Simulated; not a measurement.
# Si$_{2}$NH$_{7}$O$_{2}$: single-point calculation

The run: single-point calculation of Si$_{2}$NH$_{7}$O$_{2}$, SMILES N[SiH2][SiH](O)O. Method and program: RKS r2SCAN/def2-TZVPD.

Some settings of this run were made unusual or wrong on purpose. The geometry comes from this level: PBE0-D4/def2-TZVP.

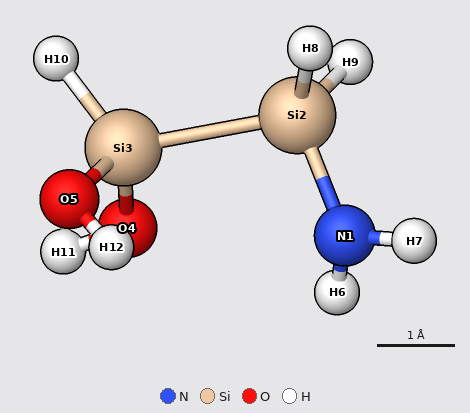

**Figure 1.** The structure (ball-and-stick view, seen at a tilt; atoms are numbered from 1 in the order of the input).

Input file
```yaml
crystal:
  periodic: [false, false, false]
  atoms:
    - {symbol: N, position_ang: [-1.270328, 0.967274, 1.039289]}
    - {symbol: Si, position_ang: [-0.102782, -0.289866, 1.292365]}
    - {symbol: Si, position_ang: [0.883239, -0.535362, -0.816649]}
    - {symbol: O, position_ang: [-0.380801, -1.004363, -1.772656]}
    - {symbol: O, position_ang: [1.529031, 0.906439, -1.289431]}
    - {symbol: H, position_ang: [-1.971943, 0.812844, 0.330391]}
    - {symbol: H, position_ang: [-1.680350, 1.425884, 1.838571]}
    - {symbol: H, position_ang: [0.875693, 0.222687, 2.290875]}
    - {symbol: H, position_ang: [-0.634243, -1.580049, 1.831582]}
    - {symbol: H, position_ang: [2.013368, -1.491068, -0.951480]}
    - {symbol: H, position_ang: [-0.199026, -1.173724, -2.699215]}
    - {symbol: H, position_ang: [1.015143, 1.684203, -1.059644]}
basis:
  gaussian: {orbitals: def2-TZVPD, final_grid: {core_spheres: 1, valence_spheres: 1, degree: 5}}
hamiltonian: {xc: {name: r2SCAN}}
```

Machine: 4 threads of Arm Neoverse V1, 23 GiB of memory available, shared host.

Launch command:
```bash
dft run in.yaml --threads 4 --pin off --events-out ev --progress --plain --max-ram 10444MiB
```

Log
```
Functional definition: r2SCAN
  name "r2SCAN"
  cite "Furness, Kaplan, Ning, Perdew & Sun, J. Phys. Chem. Lett. 11, 8208 (2020) doi:10.1021/acs.jpclett.0c02405"
  cite "Furness, Kaplan, Ning, Perdew & Sun, J. Phys. Chem. Lett. 11, 9248 (2020) doi:10.1021/acs.jpclett.0c03077"
  parent r2scan
  parameter k0 = 0.174
  parameter k1 = 0.065
  parameter a1 = 4.9479
  exchange = r2scan_x(k0 = k0, k1 = k1, a1 = a1)
  correlation = r2scan_c
1454 factors; their error is unknown
mean field evaluation 1: about -21439.0006 eV, gradient 1.0e2 eV
mean field evaluation 2: about -21385.8316 eV, gradient 1.8e2 eV
mean field evaluation 4: about -21455.3679 eV, gradient 8.7e0 eV
mean field evaluation 8: about -21399.2270 eV, gradient 2.4e2 eV
mean field evaluation 16: about -21418.4936 eV, gradient 1.9e-1 eV
mean field -21418.49374883 eV, -787.1151272930 hartree, gradient 5.4e-5 eV, S^2 0.000000; 0 other end points of the search recorded, 0 dependent functions left out
reference -21418.49382562 eV, -787.1151301151 hartree; 29, 29 occupied and 237, 237 virtual orbitals, 1454 factors
Total energy: -21418.49382562 eV, -787.1151301151 hartree
```

What the run reported

- outcome: converged
- total energy: −21418.4938 eV
- SCF solution under orbital rotations: stable
- wall time: 5 s (CPU time 18 s)
- peak memory: 0.78 GiB

What went wrong

This input holds a deliberate fault: grid. The run converged all the same; its numbers are those of the faulty input and shouldn't be used.
